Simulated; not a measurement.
**CH4NPSi: a few dozen steps of dynamics**

Aim: follow CH4NPSi for 20 steps with a Nosé-Hoover thermostat (300 K) and see how far bonds stretch and how energy moves between motion and potential.

Computed with an electronic-structure code, Gaussian basis. Level: revPBE/def2-SVP.

**1. The relaxed structure**

The structure was relaxed beforehand with PBE0-D4/def2-TZVP.

SMILES `N#C[SiH2]P`, 8 atoms, charge 0, spin multiplicity 1.

Atoms are counted from 1 here; the program's logs count them from 0.

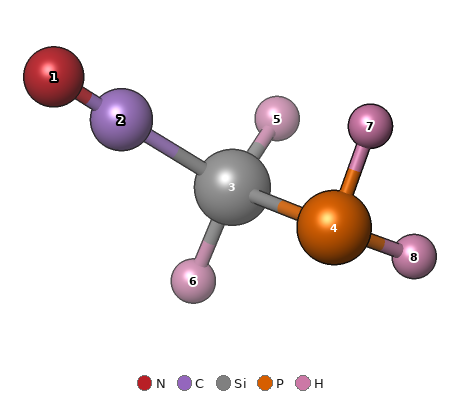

The geometry (nitrogen red, carbon purple, silicon grey, phosphorus orange, hydrogen pink); atoms are numbered from 1 in the order of the file.

**2. Dynamics**

in.yaml

```yaml
crystal:
  periodic: [false, false, false]
  atoms:
    - {symbol: N, position_ang: [1.985595, -0.574503, 2.092341]}
    - {symbol: C, position_ang: [1.275009, -0.095093, 1.322614]}
    - {symbol: Si, position_ang: [0.121842, 0.626272, 0.068923]}
    - {symbol: P, position_ang: [-1.376474, -0.971536, -0.431195]}
    - {symbol: H, position_ang: [0.965818, 1.088962, -1.057142]}
    - {symbol: H, position_ang: [-0.556223, 1.774411, 0.713735]}
    - {symbol: H, position_ang: [-0.448108, -1.686508, -1.234591]}
    - {symbol: H, position_ang: [-1.875359, -0.219204, -1.530487]}
basis:
  gaussian: {orbitals: def2-SVP}
hamiltonian: {xc: {name: revPBE}}
md: {timestep: 0.5 fs, n_steps: 20, ensemble: nvt_nose_hoover, temperature: 300, initial_velocities: maxwell_boltzmann, seed: 823}
```

Command:

```console
$ dft run in.yaml --threads 2 --pin off --events-out ev --progress --plain --max-ram 4352MiB
```

What it wrote:

```text
Functional definition: revPBE
  name "revPBE"
  cite "Zhang & Yang, Phys. Rev. Lett. 80, 890 (1998) doi:10.1103/PhysRevLett.80.890"
  cite "Perdew, Burke & Ernzerhof, Phys. Rev. Lett. 77, 3865 (1996) doi:10.1103/PhysRevLett.77.3865"
  parameter kappa = 1.245
  parameter beta = 0.06672455060314922
  exchange = pbe_x(kappa = kappa, mu = beta*pi^2/3)
  correlation = pbe_c(beta = beta)
965 factors; their error is unknown
mean field evaluation 1: about -19742.5918 eV, gradient 4.0e1 eV
mean field evaluation 2: about -19728.6073 eV, gradient 8.2e1 eV
mean field evaluation 4: about -19746.6048 eV, gradient 4.5e0 eV
mean field evaluation 8: about -19746.6680 eV, gradient 1.2e-1 eV
mean field evaluation 16: about -19746.6163 eV, gradient 1.1e-4 eV
mean field -19746.61631355 eV, -725.6747647857 hartree, gradient 7.5e-6 eV, S^2 0.000000; 0 other end points of the search recorded, 0 dependent functions left out
the calculation of the forces begins
reference -19746.61635019 eV, -725.6747661320 hartree; 23, 23 occupied and 61, 61 virtual orbitals, 965 factors
md step     0: t =     0.00 fs  T =   300.0 K  F+E_penalty+E_count = -19746.61631355 eV  E_kin = 0.232668 eV  conserved = -19746.38364555 eV  (27 SCF iters)
these checks for a lower state are left out or cut short: starts, cluster_reference, orbital_swaps, neighbouring_geometries, increment
965 factors; their error is unknown
mean field -19746.63095249 eV, -725.6753027566 hartree, gradient 1.7e-5 eV, S^2 0.000000; 0 other end points of the search recorded, 0 dependent functions left out
the calculation of the forces begins
reference -19746.63098912 eV, -725.6753041028 hartree; 23, 23 occupied and 61, 61 virtual orbitals, 965 factors
md step     1: t =     0.50 fs  T =   318.7 K  F+E_penalty+E_count = -19746.63095249 eV  E_kin = 0.247165 eV  conserved = -19746.38378729 eV  (29 SCF iters)
these checks for a lower state are left out or cut short: starts, cluster_reference, orbital_swaps, neighbouring_geometries, increment
965 factors; their error is unknown
mean field evaluation 32: about -19746.6406 eV, gradient 1.8e-5 eV
mean field -19746.64055801 eV, -725.6756557531 hartree, gradient 1.8e-5 eV, S^2 0.000000; 0 other end points of the search recorded, 0 dependent functions left out
the calculation of the forces begins
reference -19746.64059464 eV, -725.6756570994 hartree; 23, 23 occupied and 61, 61 virtual orbitals, 965 factors
md step     2: t =     1.00 fs  T =   331.0 K  F+E_penalty+E_count = -19746.64055801 eV  E_kin = 0.256686 eV  conserved = -19746.38387074 eV  (29 SCF iters)
these checks for a lower state are left out or cut short: starts, cluster_reference, orbital_swaps, neighbouring_geometries, increment
965 factors; their error is unknown
mean field -19746.64371757 eV, -725.6757718650 hartree, gradient 1.9e-5 eV, S^2 0.000000; 0 other end points of the search recorded, 0 dependent functions left out
the calculation of the forces begins
reference -19746.64375422 eV, -725.6757732118 hartree; 23, 23 occupied and 61, 61 virtual orbitals, 965 factors
md step     3: t =     1.50 fs  T =   335.0 K  F+E_penalty+E_count = -19746.64371757 eV  E_kin = 0.259825 eV  conserved = -19746.38388931 eV  (30 SCF iters)
these checks for a lower state are left out or cut short: starts, cluster_reference, orbital_swaps, neighbouring_geometries, increment
965 factors; their error is unknown
mean field -19746.64004571 eV, -725.6756369266 hartree, gradient 2.0e-5 eV, S^2 0.000000; 0 other end points of the search recorded, 0 dependent functions left out
the calculation of the forces begins
reference -19746.64008238 eV, -725.6756382742 hartree; 23, 23 occupied and 61, 61 virtual orbitals, 965 factors
md step     4: t =     2.00 fs  T =   330.3 K  F+E_penalty+E_count = -19746.64004571 eV  E_kin = 0.256193 eV  conserved = -19746.38384638 eV  (29 SCF iters)
these checks for a lower state are left out or cut short: starts, cluster_reference, orbital_swaps, neighbouring_geometries, increment
965 factors; their error is unknown
mean field -19746.63013641 eV, -725.6752727663 hartree, gradient 2.1e-5 eV, S^2 0.000000; 0 other end points of the search recorded, 0 dependent functions left out
the calculation of the forces begins
reference -19746.63017311 eV, -725.6752741151 hartree; 23, 23 occupied and 61, 61 virtual orbitals, 965 factors
md step     5: t =     2.50 fs  T =   317.7 K  F+E_penalty+E_count = -19746.63013641 eV  E_kin = 0.246371 eV  conserved = -19746.38375386 eV  (29 SCF iters)
these checks for a lower state are left out or cut short: starts, cluster_reference, orbital_swaps, neighbouring_geometries, increment
965 factors; their error is unknown
mean field -19746.61538878 eV, -725.6747308008 hartree, gradient 2.2e-5 eV, S^2 0.000000; 0 other end points of the search recorded, 0 dependent functions left out
the calculation of the forces begins
reference -19746.61542552 eV, -725.6747321511 hartree; 23, 23 occupied and 61, 61 virtual orbitals, 965 factors
md step     6: t =     3.00 fs  T =   298.8 K  F+E_penalty+E_count = -19746.61538878 eV  E_kin = 0.231745 eV  conserved = -19746.38362710 eV  (29 SCF iters)
these checks for a lower state are left out or cut short: starts, cluster_reference, orbital_swaps, neighbouring_geometries, increment
965 factors; their error is unknown
mean field evaluation 64: about -19746.5977 eV, gradient 1.1e-1 eV
mean field -19746.59776172 eV, -725.6740830185 hartree, gradient 2.2e-5 eV, S^2 0.000000; 0 other end points of the search recorded, 0 dependent functions left out
the calculation of the forces begins
reference -19746.59779850 eV, -725.6740843703 hartree; 23, 23 occupied and 61, 61 virtual orbitals, 965 factors
md step     7: t =     3.50 fs  T =   276.3 K  F+E_penalty+E_count = -19746.59776172 eV  E_kin = 0.214256 eV  conserved = -19746.38348469 eV  (29 SCF iters)
these checks for a lower state are left out or cut short: starts, cluster_reference, orbital_swaps, neighbouring_geometries, increment
965 factors; their error is unknown
mean field -19746.57948669 eV, -725.6734114236 hartree, gradient 2.3e-5 eV, S^2 0.000000; 0 other end points of the search recorded, 0 dependent functions left out
the calculation of the forces begins
reference -19746.57952352 eV, -725.6734127769 hartree; 23, 23 occupied and 61, 61 virtual orbitals, 965 factors
md step     8: t =     4.00 fs  T =   252.9 K  F+E_penalty+E_count = -19746.57948669 eV  E_kin = 0.196118 eV  conserved = -19746.38334412 eV  (29 SCF iters)
these checks for a lower state are left out or cut short: starts, cluster_reference, orbital_swaps, neighbouring_geometries, increment
965 factors; their error is unknown
mean field -19746.56277743 eV, -725.6727973697 hartree, gradient 2.4e-5 eV, S^2 0.000000; 0 other end points of the search recorded, 0 dependent functions left out
the calculation of the forces begins
reference -19746.56281430 eV, -725.6727987246 hartree; 23, 23 occupied and 61, 61 virtual orbitals, 965 factors
md step     9: t =     4.50 fs  T =   231.5 K  F+E_penalty+E_count = -19746.56277743 eV  E_kin = 0.179528 eV  conserved = -19746.38322254 eV  (30 SCF iters)
these checks for a lower state are left out or cut short: starts, cluster_reference, orbital_swaps, neighbouring_geometries, increment
965 factors; their error is unknown
mean field -19746.54955251 eV, -725.6723113627 hartree, gradient 2.5e-5 eV, S^2 0.000000; 0 other end points of the search recorded, 0 dependent functions left out
the calculation of the forces begins
reference -19746.54958941 eV, -725.6723127189 hartree; 23, 23 occupied and 61, 61 virtual orbitals, 965 factors
md step    10: t =     5.00 fs  T =   214.5 K  F+E_penalty+E_count = -19746.54955251 eV  E_kin = 0.166391 eV  conserved = -19746.38313500 eV  (30 SCF iters)
these checks for a lower state are left out or cut short: starts, cluster_reference, orbital_swaps, neighbouring_geometries, increment
965 factors; their error is unknown
mean field evaluation 96: about -19746.5412 eV, gradient 2.5e-5 eV
mean field -19746.54119482 eV, -725.6720042232 hartree, gradient 2.5e-5 eV, S^2 0.000000; 0 other end points of the search recorded, 0 dependent functions left out
the calculation of the forces begins
reference -19746.54123175 eV, -725.6720055805 hartree; 23, 23 occupied and 61, 61 virtual orbitals, 965 factors
md step    11: t =     5.50 fs  T =   203.8 K  F+E_penalty+E_count = -19746.54119482 eV  E_kin = 0.158077 eV  conserved = -19746.38309344 eV  (29 SCF iters)
these checks for a lower state are left out or cut short: starts, cluster_reference, orbital_swaps, neighbouring_geometries, increment
965 factors; their error is unknown
mean field -19746.53836455 eV, -725.6719002126 hartree, gradient 2.5e-5 eV, S^2 0.000000; 0 other end points of the search recorded, 0 dependent functions left out
the calculation of the forces begins
reference -19746.53840150 eV, -725.6719015707 hartree; 23, 23 occupied and 61, 61 virtual orbitals, 965 factors
md step    12: t =     6.00 fs  T =   200.2 K  F+E_penalty+E_count = -19746.53836455 eV  E_kin = 0.155242 eV  conserved = -19746.38310356 eV  (29 SCF iters)
these checks for a lower state are left out or cut short: starts, cluster_reference, orbital_swaps, neighbouring_geometries, increment
965 factors; their error is unknown
mean field -19746.54089339 eV, -725.6719931459 hartree, gradient 2.5e-5 eV, S^2 0.000000; 0 other end points of the search recorded, 0 dependent functions left out
the calculation of the forces begins
reference -19746.54093036 eV, -725.6719945044 hartree; 23, 23 occupied and 61, 61 virtual orbitals, 965 factors
md step    13: t =     6.50 fs  T =   203.4 K  F+E_penalty+E_count = -19746.54089339 eV  E_kin = 0.157714 eV  conserved = -19746.38316777 eV  (30 SCF iters)
these checks for a lower state are left out or cut short: starts, cluster_reference, orbital_swaps, neighbouring_geometries, increment
965 factors; their error is unknown
mean field -19746.54776523 eV, -725.6722456816 hartree, gradient 2.5e-5 eV, S^2 0.000000; 0 other end points of the search recorded, 0 dependent functions left out
the calculation of the forces begins
reference -19746.54780220 eV, -725.6722470401 hartree; 23, 23 occupied and 61, 61 virtual orbitals, 965 factors
md step    14: t =     7.00 fs  T =   212.1 K  F+E_penalty+E_count = -19746.54776523 eV  E_kin = 0.164484 eV  conserved = -19746.38327998 eV  (30 SCF iters)
these checks for a lower state are left out or cut short: starts, cluster_reference, orbital_swaps, neighbouring_geometries, increment
965 factors; their error is unknown
mean field -19746.55721594 eV, -725.6725929884 hartree, gradient 2.5e-5 eV, S^2 0.000000; 0 other end points of the search recorded, 0 dependent functions left out
the calculation of the forces begins
reference -19746.55725289 eV, -725.6725943466 hartree; 23, 23 occupied and 61, 61 virtual orbitals, 965 factors
md step    15: t =     7.50 fs  T =   224.1 K  F+E_penalty+E_count = -19746.55721594 eV  E_kin = 0.173801 eV  conserved = -19746.38342709 eV  (30 SCF iters)
these checks for a lower state are left out or cut short: starts, cluster_reference, orbital_swaps, neighbouring_geometries, increment
965 factors; their error is unknown
mean field evaluation 128: about -19746.5670 eV, gradient 1.7e-5 eV
mean field -19746.56695341 eV, -725.6729508340 hartree, gradient 2.4e-5 eV, S^2 0.000000; 0 other end points of the search recorded, 0 dependent functions left out
the calculation of the forces begins
reference -19746.56699035 eV, -725.6729521914 hartree; 23, 23 occupied and 61, 61 virtual orbitals, 965 factors
md step    16: t =     8.00 fs  T =   236.5 K  F+E_penalty+E_count = -19746.56695341 eV  E_kin = 0.183394 eV  conserved = -19746.38358799 eV  (30 SCF iters)
these checks for a lower state are left out or cut short: starts, cluster_reference, orbital_swaps, neighbouring_geometries, increment
965 factors; their error is unknown
mean field -19746.57449852 eV, -725.6732281117 hartree, gradient 2.4e-5 eV, S^2 0.000000; 0 other end points of the search recorded, 0 dependent functions left out
the calculation of the forces begins
reference -19746.57453543 eV, -725.6732294682 hartree; 23, 23 occupied and 61, 61 virtual orbitals, 965 factors
md step    17: t =     8.50 fs  T =   246.0 K  F+E_penalty+E_count = -19746.57449852 eV  E_kin = 0.190811 eV  conserved = -19746.38373509 eV  (30 SCF iters)
these checks for a lower state are left out or cut short: starts, cluster_reference, orbital_swaps, neighbouring_geometries, increment
965 factors; their error is unknown
mean field -19746.57761734 eV, -725.6733427261 hartree, gradient 2.3e-5 eV, S^2 0.000000; 0 other end points of the search recorded, 0 dependent functions left out
the calculation of the forces begins
reference -19746.57765422 eV, -725.6733440815 hartree; 23, 23 occupied and 61, 61 virtual orbitals, 965 factors
965 factors; their error is unknown
mean field evaluation 160: about -19746.5776 eV, gradient 2.5e-3 eV
mean field -19746.57761734 eV, -725.6733427261 hartree, gradient 2.3e-5 eV, S^2 0.000000; 1 other end points of the search recorded, 0 dependent functions left out
the calculation of the forces begins
reference -19746.57765422 eV, -725.6733440815 hartree; 23, 23 occupied and 61, 61 virtual orbitals, 965 factors
md step    18: t =     9.00 fs  T =   249.9 K  F+E_penalty+E_count = -19746.57761734 eV  E_kin = 0.193847 eV  conserved = -19746.38383914 eV  (28 SCF iters)
these checks for a lower state are left out or cut short: starts, cluster_reference, orbital_swaps, neighbouring_geometries, increment
965 factors; their error is unknown
mean field -19746.57477700 eV, -725.6732383458 hartree, gradient 2.2e-5 eV, S^2 0.000000; 0 other end points of the search recorded, 0 dependent functions left out
the calculation of the forces begins
reference -19746.57481385 eV, -725.6732397000 hartree; 23, 23 occupied and 61, 61 virtual orbitals, 965 factors
md step    19: t =     9.50 fs  T =   246.3 K  F+E_penalty+E_count = -19746.57477700 eV  E_kin = 0.190995 eV  conserved = -19746.38387437 eV  (30 SCF iters)
these checks for a lower state are left out or cut short: starts, cluster_reference, orbital_swaps, neighbouring_geometries, increment
965 factors; their error is unknown
mean field -19746.56553193 eV, -725.6728985957 hartree, gradient 2.1e-5 eV, S^2 0.000000; 0 other end points of the search recorded, 0 dependent functions left out
the calculation of the forces begins
reference -19746.56556875 eV, -725.6728999488 hartree; 23, 23 occupied and 61, 61 virtual orbitals, 965 factors
965 factors; their error is unknown
mean field evaluation 192: about -19746.5655 eV, gradient 1.1e-1 eV
mean field -19746.56553193 eV, -725.6728985957 hartree, gradient 2.1e-5 eV, S^2 0.000000; 1 other end points of the search recorded, 0 dependent functions left out
the calculation of the forces begins
reference -19746.56556875 eV, -725.6728999488 hartree; 23, 23 occupied and 61, 61 virtual orbitals, 965 factors
md step    20: t =    10.00 fs  T =   234.4 K  F+E_penalty+E_count = -19746.56553193 eV  E_kin = 0.181820 eV  conserved = -19746.38382838 eV  (28 SCF iters)
Total energy: -19746.56556875 eV, -725.6728999488 hartree
Atom 0 at     1.984823    -0.609142     2.127719 Å, force    -0.361051     0.247973    -0.372953 eV/Å
Atom 1 at     1.279341    -0.106483     1.323583 Å, force     0.346837    -0.114594    -0.058688 eV/Å
Atom 2 at     0.125303     0.652783     0.024064 Å, force    -0.253193     0.558137     1.409650 eV/Å
Atom 3 at    -1.377657    -0.985222    -0.412721 Å, force    -0.447943     0.553596    -0.137682 eV/Å
Atom 4 at     0.899877     1.413829    -0.998438 Å, force     0.189497    -0.256505    -0.311514 eV/Å
Atom 5 at    -0.601516     1.729964     0.832430 Å, force     0.097210    -0.268638    -0.260800 eV/Å
Atom 6 at    -0.429358    -1.654261    -1.206869 Å, force     0.430973    -0.520592    -0.472729 eV/Å
Atom 7 at    -1.883838    -0.232918    -1.556579 Å, force    -0.002329    -0.199377     0.204717 eV/Å
Dipole moment:    -0.400369     0.199399    -0.682434 e Å
```

Run time: 25 s. Hardware: 2 threads of Arm Neoverse V1, shared host.

**3. The trajectory**

Every 1 steps, with energies from the start:

```tsv
time (fs)	T (K)	potential (meV)	conserved (meV)	P4–H7 (Å)
0.0	300	0.0	0.00	1.421
0.5	319	-14.6	-0.14	1.434
1.0	331	-24.2	-0.23	1.448
1.5	335	-27.4	-0.24	1.461
2.0	330	-23.7	-0.20	1.473
2.5	318	-13.8	-0.11	1.485
3.0	299	0.9	0.02	1.494
3.5	276	18.6	0.16	1.501
4.0	253	36.8	0.30	1.506
4.5	231	53.5	0.42	1.508
5.0	215	66.8	0.51	1.507
5.5	204	75.1	0.55	1.504
6.0	200	77.9	0.54	1.499
6.5	203	75.4	0.48	1.491
7.0	212	68.5	0.37	1.481
7.5	224	59.1	0.22	1.469
8.0	236	49.4	0.06	1.457
8.5	246	41.8	-0.09	1.443
9.0	250	38.7	-0.19	1.430
9.5	246	41.5	-0.23	1.417
10.0	234	50.8	-0.18	1.406
```

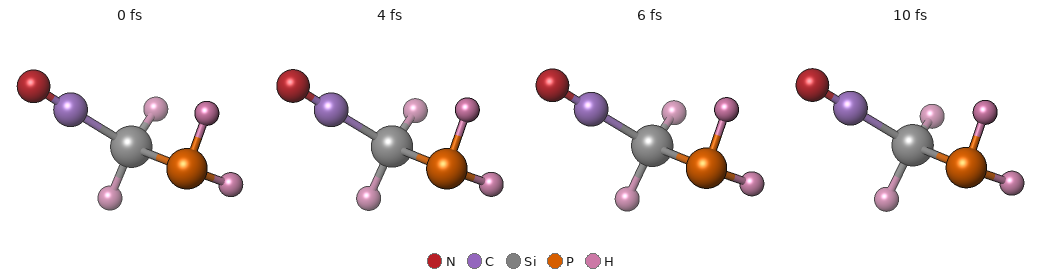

Four frames; sticks are those of the first frame.

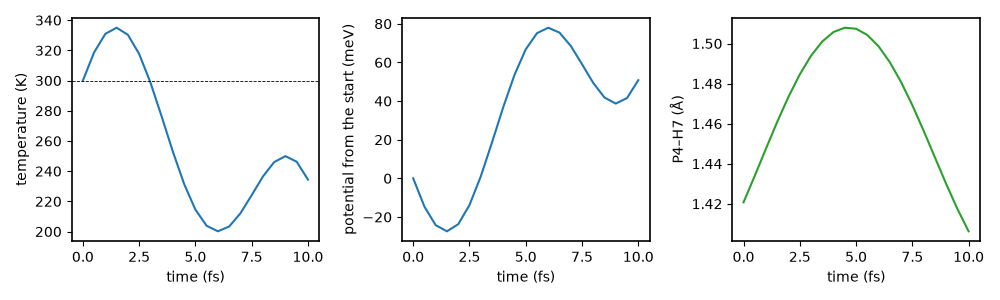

Temperature (the set value dashed), potential energy and the bond that swings most.

Positions (Å) and forces (eV/Å) at 10.0 fs:

```xyz
8

N     1.985   -0.609    2.128   -0.361    0.248   -0.373
C     1.279   -0.106    1.324    0.347   -0.115   -0.059
Si    0.125    0.653    0.024   -0.253    0.558    1.410
P    -1.378   -0.985   -0.413   -0.448    0.554   -0.138
H     0.900    1.414   -0.998    0.189   -0.257   -0.312
H    -0.602    1.730    0.832    0.097   -0.269   -0.261
H    -0.429   -1.654   -1.207    0.431   -0.521   -0.473
H    -1.884   -0.233   -1.557   -0.002   -0.199    0.205
```

**4. Outcome**

| quantity | value |
| --- | --- |
| length | 20 steps of 0.5 fs |
| temperature, first and last frame | 300, 234 K |
| temperature, second half | mean 225 K, from 200 to 250 K |
| swing of the potential | 105 meV |
| largest change of the conserved energy | 0.55 meV |
| range of P4–H7 | 1.406 to 1.508 Å |

In words: The temperature starts at 300 K and ranges from 200 to 335 K; in so small a system it swings widely. The conserved energy moves by 0.55 meV, 0.5 % of the potential's swing, so the step is short enough for this stretch. P4–H7 swings most, by 0.10 Å; no bond breaks. A run of 10 fs gives no averages.
